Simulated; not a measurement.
# Density of states of GeSb₂Te₄ by PBE, PBEsol and r²SCAN

GeSb₂Te₄ (space group R3̄m, No. 166), a = 4.319 Å and c = 39.684 Å. The same cell was run with PBE, PBEsol and r²SCAN. Each set counts from its own Fermi level. Curves are smoothed (Gaussian, σ = 0.1 eV).

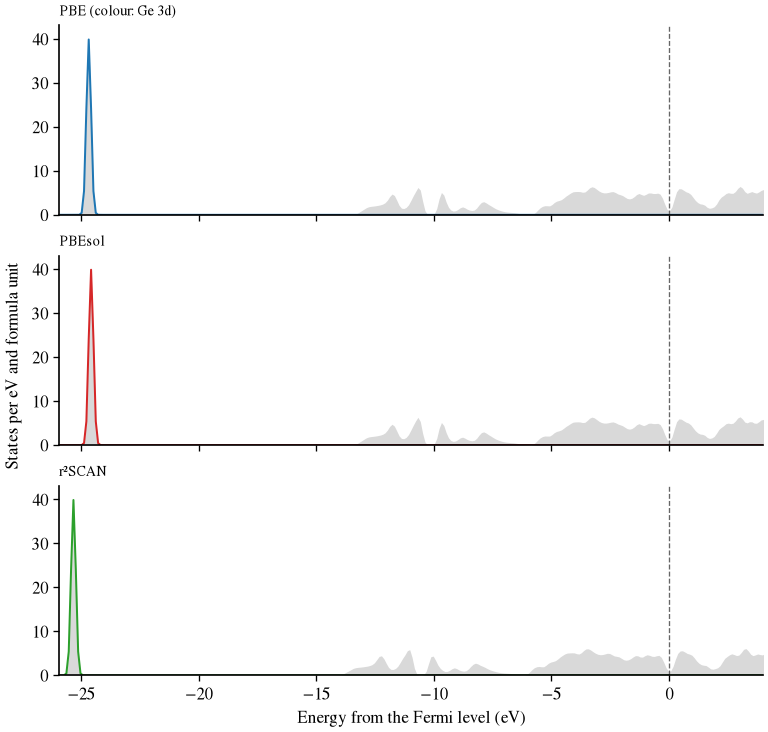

Means are taken over the group of filled bands that holds most of a shell.

| level | states at the Fermi level (per eV and formula unit) | mean energy of filled Ge 3d (eV) | mean energy of filled Te 5p (eV) |
| --- | --- | --- | --- |
| PBE | 0.42 | −24.67 | −2.70 |
| PBEsol | 0.40 | −24.57 | −2.70 |
| r²SCAN | 0.50 | −25.32 | −2.86 |

Counted from the Fermi level, the filled Ge 3d states lie at −24.57 eV on average with PBEsol and at −25.32 eV with r²SCAN.

The run has no spin–orbit coupling, which matters for Te and Sb. Counted by oxidation states this would be a semiconductor, so the functionals may have closed its gap.

Unless a measurement is named, the values are calculated.

Measured cost of the runs behind these results (SCF, bands and DOS, GeSb2Te4, 7 atoms, k-mesh 10×10×10, dense mesh 16×16×16), all on 4 threads of Arm Neoverse V1, shared host:

| level | cutoff | wall time |
| --- | --- | --- |
| PBE | 420 eV | 2.7 min |
| PBEsol | 420 eV | 2.5 min |
| r2SCAN | 500 eV | 4.4 min |
